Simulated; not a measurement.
Single-point calculation of FeAs$_{2}$

- system: FeAs$_{2}$ (Pnnm, 6 atoms in the cell)
- method: DFT, PBE, PAW, plane waves, scalar-relativistic, spin-polarised

The structure derives from an entry of the Crystallography Open Database. It belongs to a series of runs on one base structure; here: parallel moments scaled by 1.5, plain SCF. Figures and captions count atoms from 1; the log counts them from 0 in places.

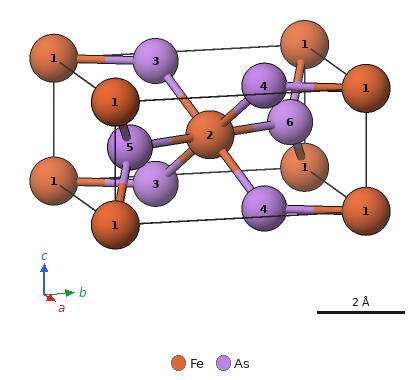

**Figure 1.** The input geometry (ball-and-stick view of the cell of the calculation, seen slightly off an axis; atoms are numbered from 1 in the order of the input). An atom can appear more than once, as a periodic image. Near neighbours in the periodic cell (some may lie outside the picture): Fe has 6 As at 2.36 to 2.39 Å; As has 1 As at 2.49 Å and 3 Fe at 2.36 to 2.39 Å.

Summary

```json
{"quantity": "outcome", "value": "converged"}
{"quantity": "space group (tolerance 0.01 Å)", "value": "Pnnm (58)"}
{"quantity": "electrons treated", "value": "92"}
{"quantity": "free energy", "value": "−28387.0990 eV"}
{"quantity": "Fermi energy", "value": "14.805 eV"}
{"quantity": "net moment of the cell", "value": "0.00 μB"}
{"quantity": "integrated absolute moment", "value": "0.00 μB"}
{"quantity": "pressure", "value": "0.47 GPa"}
{"quantity": "largest force (length of the vector)", "value": "0.297 eV/Å"}
{"quantity": "hardware", "value": "2 threads of AMD EPYC (Zen 3), 189 GiB of memory available, shared host"}
{"quantity": "wall time", "value": "50 s (CPU time 77 s)"}
{"quantity": "peak memory", "value": "0.6 GiB"}
```

Notes

Warnings of the run: some starting moments were not kept.

The input
```yaml
crystal:
  lattice:
    - [5.3001, 0.0, 0.0]
    - [0.0, 5.9838, 0.0]
    - [0.0, 0.0, 2.8821]
  atoms:
    - { symbol: Fe, position: [0.0, 0.0, 0.0], spin: 6.0 }
    - { symbol: Fe, position: [0.5, 0.5, 0.5], spin: 6.0 }
    - { symbol: As, position: [0.176, 0.3625, 0.0] }
    - { symbol: As, position: [0.824, 0.6375, 0.0] }
    - { symbol: As, position: [0.676, 0.1375, 0.5] }
    - { symbol: As, position: [0.324, 0.8625, 0.5] }
magnetization:
  spin_polarized: true
hamiltonian:
  xc: pbe
  pseudopotentials: { kind: paw }
basis:
  ecutwfc: 420
kpoints:
  mp_grid: { grid: [4, 4, 7] }
scf:
  occupations: { method: fermi_dirac, width: 0.1 }
  lower_state_search: "off"
output:
  forces: true
  stress: true
```

Run as:
```bash
dft run input.yaml --threads 2 --pin off --max-ram 5120MiB --backend cpu --events-out ev --progress --plain --runs-dir out
```

Output
```
Engine: dft, x86_64-unknown-linux-gnu
Pseudopotentials: kind: paw
Pseudopotential: Fe, paw, valence charge 16, recommended cutoff 420 eV (normal), Fe.paw
Pseudopotential: As, paw, valence charge 15, recommended cutoff 420 eV (normal), As.paw
Functional definition: PBE
  parameter kappa = 0.804
  parameter beta = 0.06672455060314922
  exchange = pbe_x(kappa = kappa, mu = beta*pi^2/3)
  correlation = pbe_c(beta = beta)
Crystal: 6 atoms, lattice volume = 91.405 Å³
Basis set: ecut = 420 eV, 1779 PW (Γ), exchange–correlation on 72×80×40 points (8 copies of the dense FFT grid, shifted against one another)
Bands: 63, of which v1, the nominal top of the filled ones, is band 46 counted from 1 (45 counted from 0)
Symmetry: 8 space group operations
Space group: Pnnm (ITA 58), of the structure as read, at distance tolerance 4.5e-5 Å
Magnetic group: BNS 58.393 (UNI 491), of the structure as read, at distance tolerance 4.5e-5 Å
k-points: 36 of 112
Non-local potential: Fe, projectors of the file, l = 0: 3, l = 1: 2, l = 2: 3, l = 3: 1
Non-local potential: As, projectors of the file, l = 0: 2, l = 1: 2, l = 2: 3, l = 3: 1
PAW form: soft (Blöchl's): semilocal exchange-correlation on the pseudo side does not see the compensation charge
PAW one-centre angular grid: Fe, 590 points (default); XC on 64 Gauss nodes
PAW one-centre angular grid: As, 590 points (default); XC on 64 Gauss nodes
Initial density: superposition of atomic densities (chi_scale 0.1, normalization cell)
Starting moments: Σ|m| = 12 μB on 2 of 6 sites
Initial wavefunctions: pseudopotential atomic-orbital guess
Functional: x = pbe(κ = 0.804, μ = 0.2195149727645171), c = pbe(β = 0.06672455060314922)
SCF iter   1: F=—  HF=-28380.838517 eV  |F-HF|=—  |Δ(HF+E_count)|=         —  Δρ=2.03e-1 (↑1.57e-1 ↓2.03e-1)  dr2=5.65e0  dr2_m=2.68e1  M=4.139 μB ∫|m|=5.860 μB  β_m=0.30  ethr=3.10e-3  ⟨swp⟩=5.9  Hψ=15824  notcnv=0  defer=58
preconditioner: auto → Kerker (q_TF=auto, 2.731 Å⁻¹)  [metal: Δε(μ)=0.014 eV  Ē_g=11.444 eV  σ=0.100 eV  W_gap=0.03  n_scr=38 (ndim 8)  ℏωp=23.3 eV  f_vac=0.000  D(μ)=4.39/eV (n_scr^D=38)]
spin=Collinear: Kerker preconditioning applied to the charge; magnetization (m = ρ↑ − ρ↓) channel mixes plain (no charge-response kernel on spin).
SCF iter   2: F=—  HF=-28383.059544 eV  |F-HF|=—  |Δ(HF+E_count)|=    2.22e0  Δρ=1.40e-1 (↑1.40e-1 ↓1.31e-1)  dr2=1.49e0  dr2_m=1.51e1  M=3.899 μB ∫|m|=5.733 μB  β_m=0.30  ethr=3.10e-3  ⟨swp⟩=2.8  Hψ=6479  notcnv=0  defer=518
SCF iter   3: F=—  HF=-28384.371401 eV  |F-HF|=—  |Δ(HF+E_count)|=    1.31e0  Δρ=1.13e-1 (↑1.09e-1 ↓1.13e-1)  dr2=1.31e0  dr2_m=1.02e1  M=3.314 μB ∫|m|=5.274 μB  β_m=0.30  ethr=1.62e-3  ⟨swp⟩=2.1  Hψ=5174  notcnv=0  defer=519
SCF iter   4: F=—  HF=-28385.344847 eV  |F-HF|=—  |Δ(HF+E_count)|=   9.73e-1  Δρ=1.00e-1 (↑1.00e-1 ↓5.18e-2)  dr2=3.14e0  dr2_m=4.72e0  M=3.522 μB ∫|m|=5.385 μB  β_m=0.30  ethr=1.42e-3  ⟨swp⟩=3.0  Hψ=6458  notcnv=0  defer=519
SCF iter   5: F=—  HF=-28385.541073 eV  |F-HF|=—  |Δ(HF+E_count)|=   1.96e-1  Δρ=8.21e-2 (↑6.69e-2 ↓8.21e-2)  dr2=3.47e-1  dr2_m=4.64e0  M=2.694 μB ∫|m|=4.665 μB  β_m=0.30  ethr=1.42e-3  ⟨swp⟩=2.6  Hψ=6327  notcnv=0  defer=479
SCF iter   6: F=—  HF=-28385.929719 eV  |F-HF|=—  |Δ(HF+E_count)|=   3.89e-1  Δρ=6.54e-2 (↑5.79e-2 ↓6.54e-2)  dr2=1.09e-1  dr2_m=3.18e0  M=2.454 μB ∫|m|=4.339 μB  β_m=0.30  ethr=3.77e-4  ⟨swp⟩=1.5  Hψ=4756  notcnv=0  defer=481
SCF iter   7: F=—  HF=-28386.213602 eV  |F-HF|=—  |Δ(HF+E_count)|=   2.84e-1  Δρ=5.71e-2 (↑4.64e-2 ↓5.71e-2)  dr2=1.50e-1  dr2_m=2.24e0  M=2.246 μB ∫|m|=4.019 μB  β_m=0.30  ethr=1.18e-4  ⟨swp⟩=1.7  Hψ=5029  notcnv=0  defer=481
SCF iter   8: F=—  HF=-28386.396979 eV  |F-HF|=—  |Δ(HF+E_count)|=   1.83e-1  Δρ=4.49e-2 (↑4.14e-2 ↓4.49e-2)  dr2=3.23e-2  dr2_m=1.56e0  M=2.104 μB ∫|m|=3.755 μB  β_m=0.30  ethr=1.18e-4  ⟨swp⟩=1.5  Hψ=4840  notcnv=0  defer=481
SCF iter   9: F=—  HF=-28386.530166 eV  |F-HF|=—  |Δ(HF+E_count)|=   1.33e-1  Δρ=3.87e-2 (↑3.42e-2 ↓3.87e-2)  dr2=3.31e-2  dr2_m=1.11e0  M=1.975 μB ∫|m|=3.510 μB  β_m=0.30  ethr=3.51e-5  ⟨swp⟩=1.9  Hψ=4975  notcnv=0  defer=481
SCF iter  10: F=—  HF=-28386.624206 eV  |F-HF|=—  |Δ(HF+E_count)|=   9.40e-2  Δρ=3.26e-2 (↑2.95e-2 ↓3.26e-2)  dr2=2.06e-2  dr2_m=8.07e-1  M=1.863 μB ∫|m|=3.291 μB  β_m=0.30  ethr=3.51e-5  ⟨swp⟩=1.8  Hψ=4690  notcnv=0  defer=510
Mixer restart at iter 10: flushing history
spin-set hold released at iteration 10 (site moments contracting): the magnetisation degrees of freedom join the quasi-Newton model from the next iteration; the mixer history was flushed
SCF iter  11: F=—  HF=-28386.692467 eV  |F-HF|=—  |Δ(HF+E_count)|=   6.83e-2  Δρ=2.75e-2 (↑2.75e-2 ↓2.63e-2)  dr2=4.94e-3  dr2_m=6.03e-1  M=1.761 μB ∫|m|=3.094 μB  β_m=0.40  ethr=2.23e-5  ⟨swp⟩=1.5  Hψ=4917  notcnv=0  defer=513
SCF iter  12: F=—  HF=-28386.943215 eV  |F-HF|=—  |Δ(HF+E_count)|=   2.51e-1  Δρ=3.41e-2 (↑5.51e-3 ↓3.41e-2)  dr2=8.88e-1  dr2_m=2.87e-1  M=1.219 μB ∫|m|=2.228 μB  β_m=0.44  ethr=5.37e-6  ⟨swp⟩=3.2  Hψ=8945  notcnv=0  defer=511
SCF iter  13: F=—  HF=-28386.993914 eV  |F-HF|=—  |Δ(HF+E_count)|=   5.07e-2  Δρ=1.84e-2 (↑1.84e-2 ↓1.24e-2)  dr2=4.83e-2  dr2_m=1.65e-1  M=0.491 μB ∫|m|=1.143 μB  β_m=0.55  ethr=5.37e-6  ⟨swp⟩=2.9  Hψ=9473  notcnv=0  defer=519
SCF iter  14: F=—  HF=-28387.047334 eV  |F-HF|=—  |Δ(HF+E_count)|=   5.34e-2  Δρ=1.39e-2 (↑1.39e-2 ↓8.24e-3)  dr2=3.91e-2  dr2_m=8.20e-2  M=0.223 μB ∫|m|=0.616 μB  β_m=0.78  ethr=5.37e-6  ⟨swp⟩=2.1  Hψ=8245  notcnv=0  defer=536
SCF iter  15: F=—  HF=-28387.098447 eV  |F-HF|=—  |Δ(HF+E_count)|=   5.11e-2  Δρ=1.64e-3 (↑6.46e-4 ↓1.64e-3)  dr2=6.91e-4  dr2_m=4.21e-4  M=0.014 μB ∫|m|=0.038 μB  β_m=0.84  ethr=5.37e-6  ⟨swp⟩=2.7  Hψ=8139  notcnv=0  defer=536
SCF iter  16: F=—  HF=-28387.098848 eV  |F-HF|=—  |Δ(HF+E_count)|=   4.01e-4  Δρ=6.75e-4 (↑6.75e-4 ↓5.46e-4)  dr2=4.55e-4  dr2_m=1.37e-4  M=0.006 μB ∫|m|=0.018 μB  β_m=0.92  ethr=7.52e-7  ⟨swp⟩=2.0  Hψ=8222  notcnv=0  defer=518
SCF iter  17: F=—  HF=-28387.098972 eV  |F-HF|=—  |Δ(HF+E_count)|=   1.24e-4  Δρ=3.50e-4 (↑2.28e-4 ↓3.50e-4)  dr2=2.93e-5  dr2_m=4.75e-5  M=0.005 μB ∫|m|=0.014 μB  β_m=0.91  ethr=4.94e-7  ⟨swp⟩=2.1  Hψ=5839  notcnv=0  defer=518
SCF iter  18: F=—  HF=-28387.099000 eV  |F-HF|=—  |Δ(HF+E_count)|=   2.76e-5  Δρ=1.21e-4 (↑1.20e-4 ↓1.21e-4)  dr2=2.58e-5  dr2_m=4.99e-6  M=0.000 μB ∫|m|=0.003 μB  β_m=0.95  ethr=3.19e-8  ⟨swp⟩=2.0  Hψ=7361  notcnv=0  defer=518
SCF iter  19: F=—  HF=-28387.099003 eV  |F-HF|=—  |Δ(HF+E_count)|=   3.70e-6  Δρ=5.83e-5 (↑4.22e-5 ↓5.83e-5)  dr2=5.48e-6  dr2_m=7.03e-7  M=0.000 μB ∫|m|=0.001 μB  β_m=0.92  ethr=2.81e-8  ⟨swp⟩=2.7  Hψ=7042  notcnv=0  defer=518
SCF iter  20: F=—  HF=-28387.099003 eV  |F-HF|=—  |Δ(HF+E_count)|=   2.35e-8  Δρ=3.97e-5 (↑1.59e-5 ↓3.97e-5)  dr2=9.25e-7  dr2_m=4.32e-7  M=0.000 μB ∫|m|=0.001 μB  β_m=0.81  ethr=5.95e-9  ⟨swp⟩=2.0  Hψ=6693  notcnv=0  defer=518
SCF iter  21: F=—  HF=-28387.099003 eV  |F-HF|=—  |Δ(HF+E_count)|=   2.38e-8  Δρ=2.21e-5 (↑2.21e-5 ↓1.71e-5)  dr2=1.18e-6  dr2_m=2.44e-8  M=-0.000 μB ∫|m|=0.000 μB  β_m=0.84  ethr=1.01e-9  ⟨swp⟩=2.0  Hψ=6708  notcnv=0  defer=518
iter 22 did not close the SCF: its close was put off for a magnetic moment that had not settled (scf_convergence_deferred on its scf_iter line)
SCF iter  22: F=-28387.099003 eV  HF=-28387.099003 eV  |F-HF|=2.93e-8  |Δ(HF+E_count)|=   8.25e-8  Δρ=5.40e-6 (↑2.72e-6 ↓5.40e-6)  dr2=3.43e-8  dr2_m=5.55e-9  M=0.000 μB ∫|m|=0.000 μB  β_m=0.92  ethr=1.09e-10  ⟨swp⟩=3.0  Hψ=15514  notcnv=0
iter 23 did not close the SCF: its close was put off for a magnetic moment that had not settled (scf_convergence_deferred on its scf_iter line)
SCF iter  23: F=-28387.099003 eV  HF=-28387.099003 eV  |F-HF|=2.75e-9  |Δ(HF+E_count)|=   3.87e-9  Δρ=1.36e-6 (↑1.36e-6 ↓1.06e-6)  dr2=2.72e-9  dr2_m=2.27e-10  M=0.000 μB ∫|m|=0.000 μB  β_m=0.85  ethr=3.73e-11  ⟨swp⟩=2.1  Hψ=13474  notcnv=0
SCF iter  24: F=-28387.099003 eV  HF=-28387.099003 eV  |F-HF|=1.47e-9  |Δ(HF+E_count)|=  1.46e-10  Δρ=7.66e-7 (↑7.66e-7 ↓7.37e-7)  dr2=1.61e-9  dr2_m=4.76e-11  M=0.000 μB ∫|m|=0.000 μB  ethr=2.95e-12  ⟨swp⟩=1.4  Hψ=11053  notcnv=0
WARN: the starting moments were not kept: the SCF closed with an absolute magnetisation of 1.2e-5 μB, where they sum to 12 μB in size (2 sites). That is at most 0.1 of that sum. Measured as dr2_m measures the in/out step, that magnetisation stands 5.1e-11 eV from none, at or under the dr2_threshold of 1.0e-7 eV: it is no larger than a step whose dr2_m would equal this threshold. The system may hold no moment; this SCF shows only that its start led to no more than that. To try another start: raise the starting moments (crystal.atoms[].spin, magnetization.per_species, magnetization.initial_magnetization, or on a non-collinear deck that types none of these the spinor_matrix: blocks that start its atoms; where the total moment is fixed, keep their sum and leave initial_magnetization as it is; typed ones take the place of any that the run laid by itself, positive ones on a crystal's lanthanoids without a Hubbard term where scf.initial_density.shell_occupations: [] is typed) or, if the notice of its spin-set hold's release reads "site moments contracting" or "site moments show no strong build", lengthen the hold (scf.mixing.spin_hold: { on: { confirm: 4 } }). Each may lead to a state that holds a moment. A second SCF, from the converged charge density, with the starting moments and any scf.initial_density.shell_occupations laid on it anew, would have followed, and was not run: the deck does not ask for one (magnetization.retry_lost_moments is false, the default). To let it run, set magnetization.retry_lost_moments: true and run the deck again, where that key's refused combinations let it; where memory then withholds it, that run's warning says so.
SCF 1 converged in 24 iterations: F = -28387.099003 eV  dr2 = 1.61e-9
  greatest PAW one-centre occupation: 1.000 electrons in one spin orbital (limit 2), on the Fe atom at site 1 (counted from 0), in its partial waves of l = 0
```

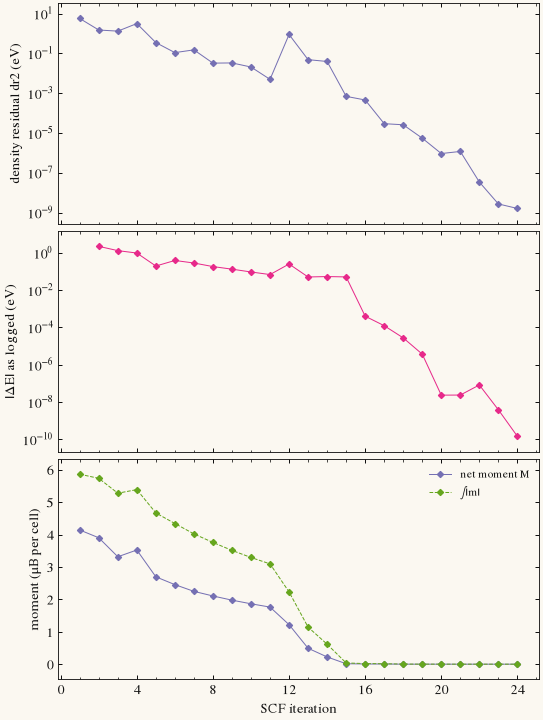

**Figure 2.** Convergence of the self-consistent field: density residual dr2, size of the energy change and magnetic moment against the SCF iteration. The residual falls unevenly and jumps up by a factor of two or more 2 times on the way down. The net moment goes from 4.1 to 0.0 μB per cell, and ∫|m| falls to zero.

```
SCF converged after 24 iterations
Magnetization: 0.0000 μB (46.0000 up, 46.0000 down)
Absolute magnetization: 0.0000 μB (∫|ρ↑−ρ↓|, with the PAW one-centre terms)
Spin contamination: 0.0000 ħ² per cell (⟨S²⟩ above its minimum at these occupations)
Per-site moments (μB) at R_I (Å): [(1.7350144687115317e-6, 0.9739947681850009), (1.7350144687744815e-6, 0.9739947681850011), (6.509146049361272e-8, 0.9739947681850009), (6.509146072013883e-8, 0.9739947681850011), (6.509146059130547e-8, 0.9739947681850011), (6.509146029850526e-8, 0.9739947681850013)]
Free energy (F): -28387.099003 eV
Harris-Foulkes:  -28387.099003 eV  (|F-HF|=1.47e-9)
Internal energy: -28387.053773 eV  (E = F + TS)
E sigma→0 (E₀):  -28387.076388 eV
Entropy (-TS):   -0.045230 eV (-7.538 meV/atom)
Fermi energy:    14.804809 eV
--- Per-component energies (eV) ---
  E_band       = -1200.430502
  E_kinetic    = 1127.307420
  E_local      = -10496.472756  (includes V_loc(G=0)·N_el)
  E_nonlocal   = -2250.412797
  E_hartree    = 5357.779768
  E_xc         = -557.762493
  E_vxc        = -627.920901  (∫ρ·V_xc dr)
  E_paw        = -10072.458120  (= ΣΔE_a)
  E_vpaw       = 331.504200  (= ΣTr[D̂ρ^β])
  E_aug_tail   = 0.001609  (compensation charges beyond the density's cutoff)
  E_ewald      = -11495.036405
  E_smearing   = -0.045230  (= −TS)
  E_closure    = 0.000000  (closes the sum)
  Σ components = -28387.099003   (vs F -28387.099003, Δ=0.00e0)
--- Forces (eV/Å), atoms counted from 1 ---
  atom   1  Fe     0.00000000    -0.00000000     0.00000000
  atom   2  Fe     0.00000000    -0.00000000    -0.00000000
  atom   3  As     0.26624957    -0.13221945    -0.00000000
  atom   4  As    -0.26624957     0.13221945     0.00000000
  atom   5  As     0.26624957     0.13221945    -0.00000000
  atom   6  As    -0.26624957    -0.13221945     0.00000000
  max |Σ_I F_I| component: 5.55e-17 eV/Å
--- Stress (GPa, compression-positive) ---
        0.396569       0.000000      -0.000000
        0.000000       0.777024       0.000000
       -0.000000       0.000000       0.224086
  P = ⅓ Tr σ = 0.4659 GPa (4.659 kbar)
```

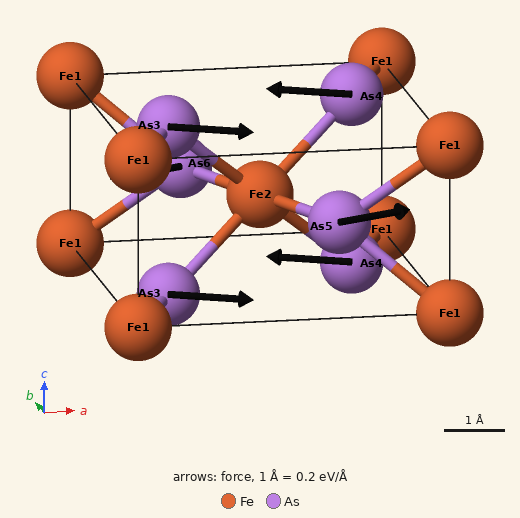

**Figure 3.** Forces on the atoms as black arrows (ball-and-stick view of the cell of the calculation, seen slightly off an axis; atoms are numbered from 1 in the order of the input). The largest act on all 4 As atoms (0.30 eV/Å). The geometry is not a stationary point of this energy.
